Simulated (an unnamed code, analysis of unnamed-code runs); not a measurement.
# Na2WO4 (Fd-3m):O_i (8-fold void), thermodynamic levels from a 56-atom cell

Wanted: the transition levels of a self-interstitial in Na2WO4 (Fd-3m), from a cell of 56 host atoms with 1 O put in.

Main program and level: unnamed code; place-levels on PBEsol runs: charge-transition levels and formation energies with image-charge correction and potential alignment at the atomic sites; PAW set soft_1.

## (1) The structure

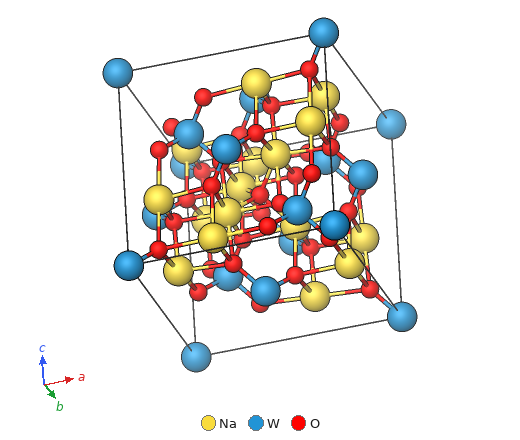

Start, viewed from a free direction; sodium yellow, tungsten blue, oxygen red. Bonds to atoms that aren't drawn are left out. Some periodic images of atoms are drawn too.

The cell holds 57 atoms: 16 Na, 8 W and 33 O. Cell: a = 9.109 Å, b = 9.109 Å, c = 9.109 Å, α = 90.0°, β = 90.0°, γ = 90.0°. It derives from Na2WO4 (space group Fd-3m). Nearest the centre at fractional (0.250, 0.250, 0.250): O57 at 0.00 Å, Na1 at 1.97 Å, Na13 at 1.97 Å, Na5 at 1.97 Å, Na9 at 1.97 Å, O41 at 2.16 Å, O45 at 2.16 Å, O49 at 2.16 Å.

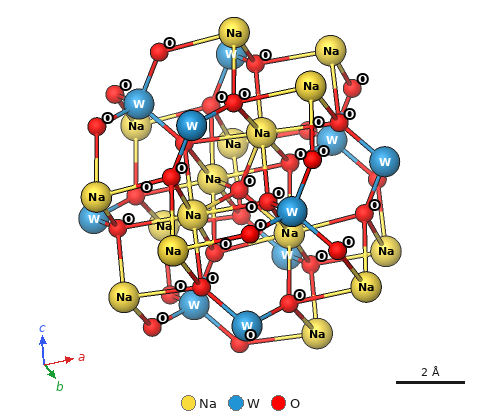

The atoms within 5 Å of the centre.

Known beforehand: the electronic dielectric constant, 2.86, and the static one, 6.10, from a response run on this crystal (DFPT, PBEsol) at that run's own cell.

The cell's shortest repeat is 9.1 Å.

## (2) What was run first

A transition level is the Fermi level at which two charge states cost the same, so each charge needs its own total energy, at its own relaxed structure.

Random displacements of about 0.05 Å break the site symmetry at the start, so that the relaxation can reach a distorted minimum if there is one. Forces are taken at the zone centre alone. The cell holds 1 electron fewer than the neutral one, with a uniform background that keeps it neutral on the whole. The electron count is odd, so at least one spin is unpaired; this run locks the moment at 1 μB.

The sampling was tested on the host first: at the k-points planned (1x1x1 Gamma-centred) its energy lies 0.003 eV an atom from the dense-mesh value, under the bound of 0.02 eV set for this test; that bounds the host's error, not the defect's.

One of the inputs; charge, spin and start change from state to state.

The input, qp1_M1.relax_smeared/input.yaml:

```yaml
crystal:
  lattice:
    - [9.10882359, 0.0, 0.0]
    - [0.0, 9.10882359, 0.0]
    - [0.0, 0.0, 9.10882359]
  atoms:
    - { symbol: Na, position: [0.125, 0.375, 0.375] }
    - { symbol: Na, position: [0.125, 0.875, 0.875] }
    - { symbol: Na, position: [0.625, 0.375, 0.875] }
    - { symbol: Na, position: [0.625, 0.875, 0.375] }
    - { symbol: Na, position: [0.375, 0.125, 0.375] }
    - { symbol: Na, position: [0.375, 0.625, 0.875] }
    - { symbol: Na, position: [0.875, 0.125, 0.875] }
    - { symbol: Na, position: [0.875, 0.625, 0.375] }
    - { symbol: Na, position: [0.375, 0.375, 0.125] }
    - { symbol: Na, position: [0.375, 0.875, 0.625] }
    - { symbol: Na, position: [0.875, 0.375, 0.625] }
    - { symbol: Na, position: [0.875, 0.875, 0.125] }
    - { symbol: Na, position: [0.125, 0.125, 0.125] }
    - { symbol: Na, position: [0.125, 0.625, 0.625] }
    - { symbol: Na, position: [0.625, 0.125, 0.625] }
    - { symbol: Na, position: [0.625, 0.625, 0.125] }
    - { symbol: W, position: [0.25, 0.25, 0.75] }
    - { symbol: W, position: [0.25, 0.75, 0.25] }
    - { symbol: W, position: [0.75, 0.25, 0.25] }
    - { symbol: W, position: [0.75, 0.75, 0.75] }
    - { symbol: W, position: [0.0, 0.0, 0.5] }
    - { symbol: W, position: [0.0, 0.5, 0.0] }
    - { symbol: W, position: [0.5, 0.0, 0.0] }
    - { symbol: W, position: [0.5, 0.5, 0.5] }
    - { symbol: O, position: [0.36327612, 0.13672388, 0.63672388] }
    - { symbol: O, position: [0.36327612, 0.63672388, 0.13672388] }
    - { symbol: O, position: [0.86327612, 0.13672388, 0.13672388] }
    - { symbol: O, position: [0.86327612, 0.63672388, 0.63672388] }
    - { symbol: O, position: [0.13672388, 0.36327612, 0.63672388] }
    - { symbol: O, position: [0.13672388, 0.86327612, 0.13672388] }
    - { symbol: O, position: [0.63672388, 0.36327612, 0.13672388] }
    - { symbol: O, position: [0.63672388, 0.86327612, 0.63672388] }
    - { symbol: O, position: [0.13672388, 0.13672388, 0.86327612] }
    - { symbol: O, position: [0.13672388, 0.63672388, 0.36327612] }
    - { symbol: O, position: [0.63672388, 0.13672388, 0.36327612] }
    - { symbol: O, position: [0.63672388, 0.63672388, 0.86327612] }
    - { symbol: O, position: [0.36327612, 0.36327612, 0.86327612] }
    - { symbol: O, position: [0.36327612, 0.86327612, 0.36327612] }
    - { symbol: O, position: [0.86327612, 0.36327612, 0.36327612] }
    - { symbol: O, position: [0.86327612, 0.86327612, 0.86327612] }
    - { symbol: O, position: [0.38672388, 0.11327612, 0.11327612] }
    - { symbol: O, position: [0.38672388, 0.61327612, 0.61327612] }
    - { symbol: O, position: [0.88672388, 0.11327612, 0.61327612] }
    - { symbol: O, position: [0.88672388, 0.61327612, 0.11327612] }
    - { symbol: O, position: [0.11327612, 0.38672388, 0.11327612] }
    - { symbol: O, position: [0.11327612, 0.88672388, 0.61327612] }
    - { symbol: O, position: [0.61327612, 0.38672388, 0.61327612] }
    - { symbol: O, position: [0.61327612, 0.88672388, 0.11327612] }
    - { symbol: O, position: [0.11327612, 0.11327612, 0.38672388] }
    - { symbol: O, position: [0.11327612, 0.61327612, 0.88672388] }
    - { symbol: O, position: [0.61327612, 0.11327612, 0.88672388] }
    - { symbol: O, position: [0.61327612, 0.61327612, 0.38672388] }
    - { symbol: O, position: [0.38672388, 0.38672388, 0.38672388] }
    - { symbol: O, position: [0.38672388, 0.88672388, 0.88672388] }
    - { symbol: O, position: [0.88672388, 0.38672388, 0.88672388] }
    - { symbol: O, position: [0.88672388, 0.88672388, 0.38672388] }
  supercell: [1, 1, 1]
  defects: [{ interstitial: { symbol: O, position: [0.25, 0.25, 0.25] } }]
total_charge: 1
basis:
  ecutwfc: 420
  xc_grid: 2
hamiltonian:
  xc: pbesol
  pseudopotentials: { kind: paw, paw: { folder: soft_1 }, xc_functional: pbe }
kpoints:
  mp_grid: { grid: [1, 1, 1] }
magnetization:
  spin_polarized: true
  initial_magnetization: 1
  spin_locking: { lock_magnetization: hard }
scf:
  occupations: { method: fermi_dirac, width: 0.01 }
  max_iter: 60
output:
  forces: true
  charged_corrections: { epsilon: 2.86, static_epsilon: 6.1 }
relax:
  f_tol: 0.01
  max_steps: 80
  random_displacement: { amplitude: 0.05, seed: 9809 }
checkpoint:
  write: "../qp1_M1.relax_smeared.run"
  compress: false
  write_wavefunctions: true
  write_every: 100000
```

Started as:

```sh
$ dft run input.yaml --threads 4 --pin off --max-ram 11304MiB --backend cpu --events-out ev --progress --plain --runs-dir out
```

The run of this state that the levels use, under PBEsol:

The input, qp1_M1.point/input.yaml:

```yaml
crystal:
  checkpoint: "../qp1_M1.relax_smeared.run"
  host: checkpoint
total_charge: 1
basis:
  ecutwfc: 420
  xc_grid: 2
hamiltonian:
  xc: pbesol
  pseudopotentials: { kind: paw, paw: { folder: soft_1 }, xc_functional: pbe }
kpoints:
  mp_grid: { grid: [1, 1, 1] }
magnetization:
  spin_polarized: true
  initial_magnetization: 1
  spin_locking: { lock_magnetization: hard }
scf:
  occupations: { method: fermi_dirac, width: 0.01 }
  max_iter: 60
output:
  forces: true
  eigenvalues: true
  charged_corrections:
    epsilon: 2.86
    static_epsilon: 6.1
    defect_position: [0.25, 0.25, 0.25]
  eigenstates: { localisation: true }
  populations: true
  efg: {}
checkpoint:
  read: "../qp1_M1.relax_smeared.run"
  write: "../qp1_M1.point.run"
  compress: false
  write_wavefunctions: false
  write_every: 100000
```

Relaxations under PBEsol at the zone centre alone; times on 4 threads of Arm Neoverse V2, shared host:

```tsv
charge	moment (μB)	occupations	outcome	steps	largest displacement against the far atoms (Å)	time
0	0	fermi-dirac	converged	16	1.34	73 s
0	2	fermi-dirac	converged	8	0.55	70 s
+1	1	fermi-dirac	converged	26	2.20	5.1 min
```

Single points under PBEsol at the zone centre alone; times on 4 threads of Arm Neoverse V2, shared host:

```tsv
charge	moment (μB)	occupations	outcome	time
0	0	fermi-dirac	converged	3.4 s
0	2	fermi-dirac	converged	14 s
+1	1	fermi-dirac	converged	12 s
```

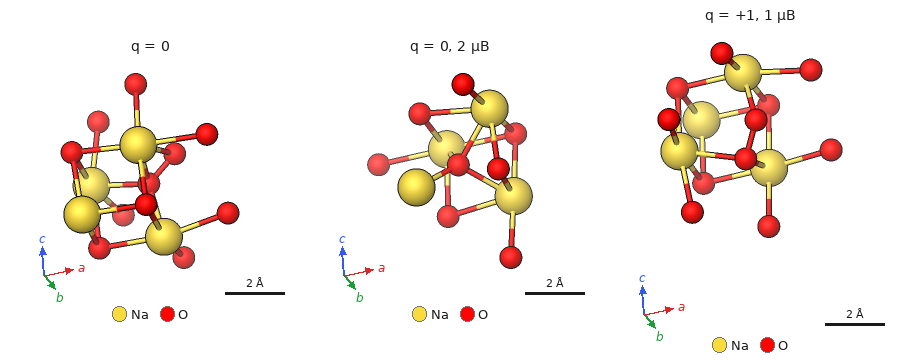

The structures near the centre after relaxation with PBEsol, by charge.

Distances (Å) from O57 to the nearest atoms after relaxation with PBEsol:

```tsv
charge	moment (μB)	1.	2.	3.	4.	5.	6.
0	0	O 1.38	Na 2.13	Na 2.13	Na 2.28	O 2.80	W 2.94
0	2	Na 2.04	O 2.19	O 2.19	O 2.19	Na 2.23	Na 2.23
+1	1	O 1.38	W 2.09	Na 2.42	Na 2.42	O 2.59	O 2.60
```

## (3) Placing the levels, PBEsol

A charged cell interacts with its images and the background, and its potential has another zero than the host's. place-levels removes the first by a point-charge model, screened by the static dielectric constant since the ions have relaxed around the charge, and the second by comparing potentials at atoms far from the defect.

The host is a run of the defect-free crystal in the same cutoffs, grids and k-points, so that basis and sampling errors cancel in part in the differences. Its band edges come from a run of the primitive cell that searches the zone for them. Chemical potentials are energies per atom of O (O2 molecule), run with the same functional and cutoff.

The input, levels.point.yaml:

```yaml
host:
  run: host.point.run
  levels_from: { run: edges.point.run }
states: [q0.point.run, q0_M2.point.run, qp1_M1.point.run]
geometry_from:
  q0.point.run: q0.relax_smeared.run
  q0_M2.point.run: q0_M2.relax_smeared.run
  qp1_M1.point.run: qp1_M1.relax_smeared.run
  host.point.run: host.relax.run
chemical_potentials:
  O:
    energy: -558.291301
    dataset: <sha256 of the dataset>
epsilon: 2.86
static_epsilon: 6.1
vertical:
  - { from: qp1_M1.point.run, to: qp1_M1.point_neutral.run }
```

Started as:

```sh
$ dft place-levels levels.point.yaml -- --threads 4 --pin off --max-ram 11304MiB
```

Numbers of over 12 decimals in the logs are rounded to 6 here.

The log of the run:

```text
[... repeated set-up lines and file paths are left out, and long positions are rounded to six places ...]
(+1/0) 1.272 eV above the valence edge, 3.705 eV under the conduction edge
formation energy of charge +1: +1.015 eV with the Fermi level at the valence edge
formation energy of charge 0: +2.287 eV with the Fermi level at the valence edge
vertical +1 to 0: no energy, since no alignment is typed
  the change from vertical[0].from (qp1_M1.point.run) to vertical[0].to (qp1_M1.point_neutral.run): by its potential at epsilon 2.86 it stands at 0.397 0.103 0.074, with an rms radius of about 2.1 Å (1.1 1.1 1.4 Å across the planes of the cell's vectors); [...]
  edges by pbesol of host.levels_from (edges.point.run), its mesh sampled to repeats of 32.20 Å (the valence edge -0.005 eV and the conduction edge -0.003 eV from those of the host's own run), gap 4.977 eV; the host is sampled to repeats of 9.11 Å
  the defect's cells are sampled to repeats of 9.11 Å, like sampling
  charge +1: -124222.9423 eV with its correction of +0.590 eV, at epsilon 6.1, aligned at sites: +0.0479 eV, mean over 32 atomic sites at or beyond 4.55 Å from the defect at [0.2500, 0.2500, 0.2500], with -0.000000 for the charge's moments and without [...]
  charge 0: +0.046 eV for its dipole among its images, +0.000 omitted
  charge 0: states[1] (q0_M2.point.run) stands 1.615 eV higher, with a moment of 2.00 μB against 0.00
  of states[2] (qp1_M1.point.run): how wide its charge is, is not read beside other atoms or cores, and a band state would take no correction. [...]
  of states[0] (q0.point.run): its only k-point is the zone centre, where a defect's energies can be off by tenths of an eV or more: see "From the zone centre to a mesh" in the quickstart; [...]
  of states[1] (q0_M2.point.run): its only k-point is the zone centre, where a defect's energies can be off by tenths of an eV or more: see "From the zone centre to a mesh" in the quickstart; stability_check_not_made
  of vertical[0].from (qp1_M1.point.run): its only k-point is the zone centre, where a defect's energies can be off by tenths of an eV or more: see "From the zone centre to a mesh" in the quickstart; [...]
  of vertical[0].to (qp1_M1.point_neutral.run): its only k-point is the zone centre, where a defect's energies can be off by tenths of an eV or more: see "From the zone centre to a mesh" in the quickstart; [...]
```

Run time: 0.23 s. Hardware: 4 threads of Arm Neoverse V2, shared host.

Levels between the charges placed, in eV above the valence top:

```tsv
	gap (eV)	(+1/0)
PBEsol	4.98	1.27
```

Corrections by state:

```tsv
charge	moment (μB)	image terms and alignment (eV)	band filling (eV)	ε used	over the lowest of its charge, as the program ranks them, band filling apart (eV)
+1	1.0	0.590	-	6.10	0.000
0	0.0	0.046	-	-	0.000
0	2.0	0.009	-	-	1.615
```

The charged structures listed were also run neutral, and place-levels reads from each pair, by the potential or the spins, how wide the charge is by which they differ; that can be the carrier of either run.

```tsv
charge	rms radius (Å)	spread where it is widest against the cell (Å)	wide from (Å)	reading
+1	2.1	1.38	1.58	narrow
```

The neutral runs of these pairs need not share the spin of the lowest neutral state, and very wide values only mean spread over the cell.

From the program's caveats on the states, each cut to its opening words:

- charge +1 (1 μB): how wide its charge is, is not read beside other atoms or cores, and a band state would take no correction
- charge +1 (1 μB), 0, 0 (2 μB): its only k-point is the zone centre, where a defect's energies can be off by tenths of an eV or more
- charge +1 (1 μB): its alignment with the host at atomic sites is doubtful: the mean over the far sites moves by -0.1978 eV from their farther parts to their nearer, more than [...]
- charge +1 (1 μB): the far atoms show a dipole or second moment of the defect's charge, for which the correction takes or leaves out 0.175 eV: further moments aren't read, and [...]
- charge +1 (1 μB): its displacements don't fall off away from the defect: farther atoms stand 0.046 Å off the host's places
- charge +1 (1 μB), 0 (2 μB): flagged: stability check not made
- charge 0: its alignment with the host at atomic sites is doubtful: the mean over the far sites moves by -0.0712 eV from their farther parts to their nearer, more than [...]

Chemical potentials of the elements' reference phases, run alike. Formation energy by charge state (elemental references; gap 4.98 eV):

```tsv
charge	at valence top (eV)	at conduction bottom (eV)	correction included (eV)
+1	1.01	5.99	0.59
0	2.29	2.29	0.05
```

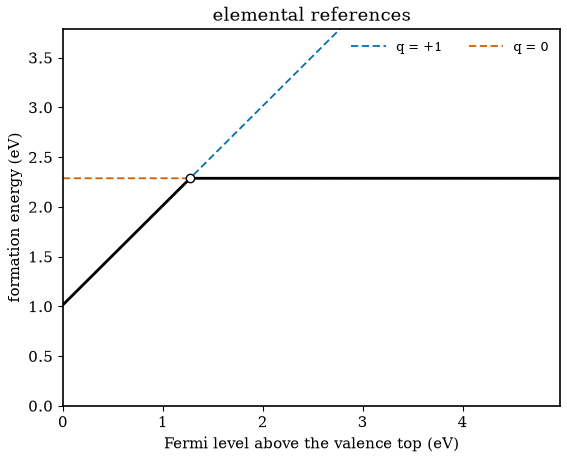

Formation energy against Fermi level; the thick line follows the lowest charge state and circles mark the transition levels.

The charge transition levels (eV, zero at the valence-band top of the host):

```tsv
	conduction bottom	valence top
O_i (8-fold void)	4.98	0.00
```

```tsv
	level	energy (eV)
O_i (8-fold void)	(+1/0)	1.27
```

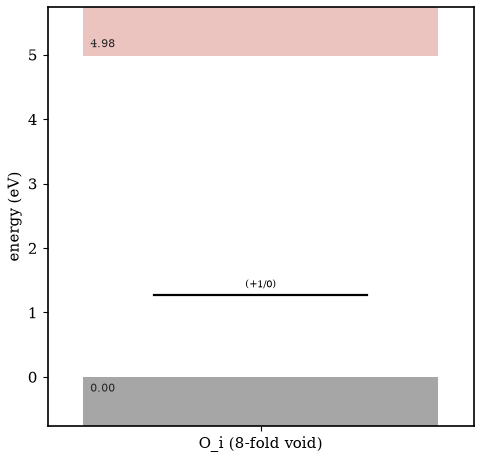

Charge transition levels. Shaded: valence and conduction bands.

## (4) Another choice

The levels are placed again with one choice changed, to see how much they rest on it.

levels.try1.yaml is levels.point.yaml with these lines changed:

```diff
-epsilon: 2.86
-static_epsilon: 6.1
+epsilon: 1.0001
+static_epsilon: 1.0001
```

Started as:

```sh
$ dft place-levels levels.try1.yaml -- --threads 4 --pin off --max-ram 11304MiB
```

The log of the run:

```text
(+1/0) 0.131 eV above the valence edge, 4.846 eV under the conduction edge
formation energy of charge +1: +2.117 eV with the Fermi level at the valence edge
formation energy of charge 0: +2.248 eV with the Fermi level at the valence edge
vertical +1 to 0: no energy, since no alignment is typed
[...]
[... the lines on each state left out ...]
```

The job ended after 0.23 s (4 threads of Arm Neoverse V2, shared host).

The change: no screening of the image charge.

Levels in eV above the valence top; the changed ones are not the defect's:

```tsv
	gap (eV)	(+1/0)
changed	4.98	0.13
as set up	4.98	1.27
```

The largest shift is 1.14 eV.

## (5) Outcome

```
gap of the host                                                             : 4.98 eV (PBEsol)
level (plus 1/0)                                                            : 1.27 eV above the valence top
lowest of the charges placed, just above the valence top (0.02 eV)          : +1
lowest of the charges placed, just below the conduction bottom (0.02 eV)    : 0
lowest formation energy at mid-gap of the charges run, elemental references : 2.29 eV
standing of these levels                                                    : doubtful, see below
```

What this shows: Of the charges placed (0 and +1), the lowest changes at 1.27 eV (+1/0) above the valence top, in a gap of 4.98 eV. A neutral run at a charged structure lies 0.31 eV below the neutral state placed. Unless it holds a band carrier, charge 0 isn't at its lowest here, and with that energy the steps would read (+1/0) 0.96 eV, which can change which charges are lowest. Charges above +1 and below 0 were not placed, so these runs say nothing of levels that involve them. States placed: +1 at 1 μB; 0 at 0 μB and 2 μB. Other spin states or structures, where not listed, weren't placed. At charge 0 and +1 the atom put in ends up to 2.2 Å from its starting place, so the name tells the start alone and the levels can join different sites. The program doubts the alignment of potentials for at least one state, a sign that the cell is small. Limits: sampling at the zone centre alone can move energies of charged and open-shell states by tenths of an eV or more in cells of this size; PBEsol makes the gap too small and tends to spread out bound carriers; where a gas molecule sets a chemical potential or the host's formation energy, its binding is uncorrected; spin–orbit coupling, which can matter with heavy atoms, is left out.

[Logs are printed without paths, hosts, clocks, repeated set-up lines and the standing remarks that a program may print on its own settings, such as how far it seeks lower states.]

[Hosts, paths, dates, database ids (printed as entryN), source tags and the programs' standing remarks are cut or masked in the printed files.]

[Where a table of states has a column of steps, it counts the stored structures, which are thinned; the runs took as many ionic steps or more.]

[A defect's name tells the site on which it was built; relaxed atoms can leave that site.]

[For some hosts the program warned that the k-mesh of the response run may be too coarse for force constants and the static dielectric constant; such warnings are not shown here.]
